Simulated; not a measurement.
# CuF3H9N3−: structure and electronic state

What does CuF3H9N3− look like as a doublet, and where do its frontier electrons sit?

Computed with an electronic-structure code, Gaussian basis. Level: UKS PBE0-D4/def2-TZVPD.

Plan: a search for the lowest solution at PBE-D4/def2-SVP; a single point at PBE0-D4/def2-TZVPD.

4 further runs of the same task are left out: 4 that didn't finish. Runs told in other sessions of the task aren't counted.

### Step 1. The relaxed structure

The geometry is that of the doublet, from an earlier relaxation (B3LYP-D4/def2-SVPD).

16 atoms, charge -1, spin multiplicity 2.

Atoms are counted from 1 here; the program's logs count them from 0.

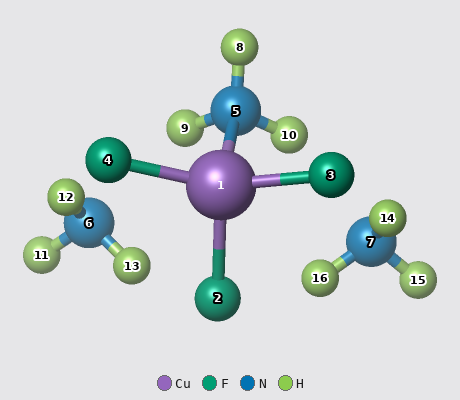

The structure; copper purple, fluorine teal, nitrogen blue, hydrogen green; atoms are numbered from 1 in the order of the file.

No spin-orbit coupling is included. The ion is computed in the gas phase, without counter-ions or solvent.

Bonds by kind at the end (by distance):

| bond | count | shortest (Å) | longest (Å) |
| --- | --- | --- | --- |
| Cu–F | 3 | 1.866 | 1.964 |
| Cu–N | 1 | 2.157 | 2.157 |
| H–N | 9 | 1.014 | 1.029 |

### Step 2. Searching for the lowest solution, PBE-D4/def2-SVP

start.molden holds the orbitals of an earlier run on this state, given as this run's starting guess.

Contents of in.yaml:

```yaml
crystal:
  periodic: [false, false, false]
  atoms:
    - {symbol: Cu, position_ang: [1.012935, 0.983125, 0.610061]}
    - {symbol: F, position_ang: [-0.156236, -0.114773, 1.742951]}
    - {symbol: F, position_ang: [2.631512, 0.055281, 0.637534]}
    - {symbol: F, position_ang: [0.154379, 2.639706, 0.586989]}
    - {symbol: N, position_ang: [0.392745, 0.350332, -1.357041]}
    - {symbol: N, position_ang: [-2.210219, 1.022369, 0.019367]}
    - {symbol: N, position_ang: [0.927180, -2.250916, 0.082496]}
    - {symbol: H, position_ang: [0.828582, 0.754124, -2.179008]}
    - {symbol: H, position_ang: [-0.613935, 0.541996, -1.348762]}
    - {symbol: H, position_ang: [0.543958, -0.662716, -1.326252]}
    - {symbol: H, position_ang: [-3.185592, 1.137903, 0.281984]}
    - {symbol: H, position_ang: [-1.735883, 1.919487, 0.161310]}
    - {symbol: H, position_ang: [-1.760930, 0.421194, 0.723480]}
    - {symbol: H, position_ang: [1.840141, -1.809768, 0.230963]}
    - {symbol: H, position_ang: [0.998893, -3.224110, 0.367711]}
    - {symbol: H, position_ang: [0.332480, -1.763236, 0.766217]}
basis:
  gaussian: {orbitals: def2-SVP, initial_orbitals: start.molden}
total_charge: -1
magnetization: {spin_polarized: true, initial_magnetization: 1}
hamiltonian: {xc: pbe, dispersion: d4}
output: {orbitals: {seedname: orbitals}}
```

Started as:

```bash
$ dft run in.yaml --threads 4 --pin off --events-out ev --progress --plain --max-ram 4787MiB
```

Log:

```text
Functional definition: PBE
  name "PBE"
  cite "Perdew, Burke & Ernzerhof, Phys. Rev. Lett. 77, 3865 (1996) doi:10.1103/PhysRevLett.77.3865"
  parent pbe
  parameter kappa = 0.804
  parameter beta = 0.06672455060314922
  exchange = pbe_x(kappa = kappa, mu = beta*pi^2/3)
  correlation = pbe_c(beta = beta)
1866 factors; their error is unknown
mean field evaluation 1: about -57237.8770 eV, gradient 1.7e2 eV
mean field evaluation 2: about -57285.6183 eV, gradient 7.8e1 eV
mean field evaluation 4: about -57370.2119 eV, gradient 2.1e1 eV
mean field evaluation 8: about -57375.5887 eV, gradient 2.4e-1 eV
mean field evaluation 16: about -57375.3833 eV, gradient 8.3e0 eV
mean field evaluation 32: about -57375.5896 eV, gradient 4.8e-5 eV
mean field -57375.58960017 eV, -2108.5140272348 hartree, gradient 3.7e-5 eV, S^2 0.750765; 7 other end points of the search recorded, 0 dependent functions left out
reference -57375.58967041 eV, -2108.5140298161 hartree; 44, 43 occupied and 116, 117 virtual orbitals, 1866 factors
Total energy: -57375.92273109 eV, -2108.5262695704 hartree
```

Run time: 10 s. Hardware: 4 threads of Arm Neoverse V2, shared host.

From the report: HOMO 0.19 eV, LUMO 0.80 eV (over both spins); ⟨S²⟩ 0.751 (pure: 0.75). Doubts: highest occupied level lies above zero.

### Step 3. Single point, PBE0-D4/def2-TZVPD

Edit in.yaml of step 2 so:

```diff
@@ -20,6 +20,7 @@
 basis:
-  gaussian: {orbitals: def2-SVP, initial_orbitals: start.molden}
+  gaussian: {orbitals: def2-TZVPD, initial_orbitals: start.molden}
 total_charge: -1
 magnetization: {spin_polarized: true, initial_magnetization: 1}
-hamiltonian: {xc: pbe, dispersion: d4}
+hamiltonian: {xc: pbe0, dispersion: d4}
+scf: {omitted_lower_state_checks: [starts]}
 output: {orbitals: {seedname: orbitals}}
```

Same command.

Log, cut to the lines that bear on the results:

```text
Functional definition: PBE0
  name "PBE0"
  cite "Adamo & Barone, J. Chem. Phys. 110, 6158 (1999) doi:10.1063/1.478522"
  cite "Perdew, Burke & Ernzerhof, Phys. Rev. Lett. 77, 3865 (1996) doi:10.1103/PhysRevLett.77.3865"
  parent pbe
[...]
2135 factors; their error is unknown
the host lacks memory for fits, so the integrals are decomposed
2658 factors; integrals over basis functions are off by at most 1.3e-3 eV
[...]
mean field -57399.27688679 eV, -2109.3845189622 hartree, gradient 2.0e-5 eV, S^2 0.752023; 0 other end points of the search recorded, 0 dependent functions left out
reference -57399.27693474 eV, -2109.3845207245 hartree; 44, 43 occupied and 316, 317 virtual orbitals, 2658 factors
Total energy: -57399.56313764 eV, -2109.3950384872 hartree
Checks for a lower state left out: starts
```

Wall time 24 s (4 threads of Arm Neoverse V2, shared host); peak memory 2.2 GiB.

HOMO -3.21 eV, LUMO 1.66 eV (over both spins); ⟨S²⟩ 0.752 (pure: 0.75).

Mulliken charges, from this run's orbitals:

Cu1 0.80; F2 -0.74; F3 -0.69; F4 -0.69; N5 -0.52; N6 -0.68; N7 -0.68; H8 0.23; H9 0.35; H10 0.35; H11 0.16; H12 0.22; H13 0.26; H14 0.22; H15 0.16; H16 0.26

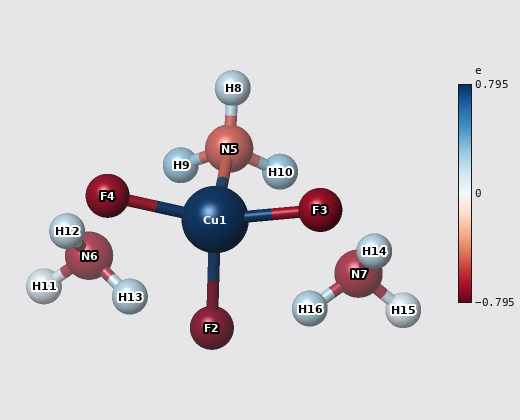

Mulliken charges, from this run's orbitals, as colours on the atoms.

Mulliken spin populations:

Cu1 0.79; F2 0.04; F3 0.07; F4 0.07; N5 0.04; N6 0.00; N7 0.00; H8 0.00; H9 0.00; H10 0.00; H11 0.00; H12 0.00; H13 0.00; H14 0.00; H15 0.00; H16 0.00

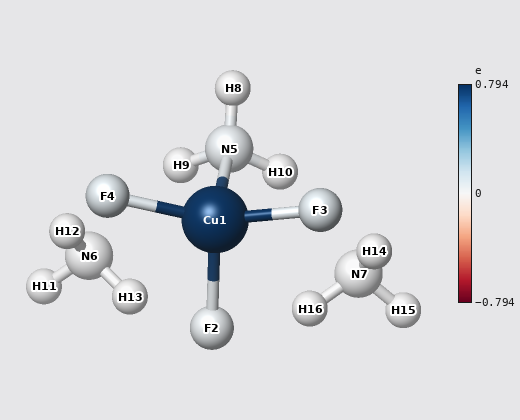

Mulliken spin populations, as colours on the atoms.

Largest Mayer bond orders: N6–H11 1.00; N7–H15 1.00; N5–H8 0.99; N6–H12 0.97; N7–H14 0.97; N5–H9 0.97; N5–H10 0.97; N6–H13 0.95; N7–H16 0.95; Cu1–N5 0.46.

### Step 4. Outcome

```
                                          quantity                             value
                                       point group                                Cs
                      near neighbours of the metal  F 1.96, F 1.87, F 1.87, N 2.16 Å
HOMO, LUMO at PBE0-D4/def2-TZVPD (over both spins)                    -3.21, 1.66 eV
                                              ⟨S²⟩                             0.752
charge on the metal (Mulliken, PBE0-D4/def2-TZVPD)                           +0.80 e
                      spin on the metal (Mulliken)                              0.79
```

**Reading.** The metal has 4 near neighbours by the distance rule, from 1.87 to 2.16 Å. Of 1 unpaired electron, 0.79 sit on the metal by Mulliken's count. No usable vibrations, so a minimum isn't proven. Whether this spin is the lowest isn't tested here. The point group is read from a loosely relaxed geometry; soft torsions can leave it below the true symmetry.

The anion's highest level is positive in at least one run, so there the basis alone may hold the extra electron.
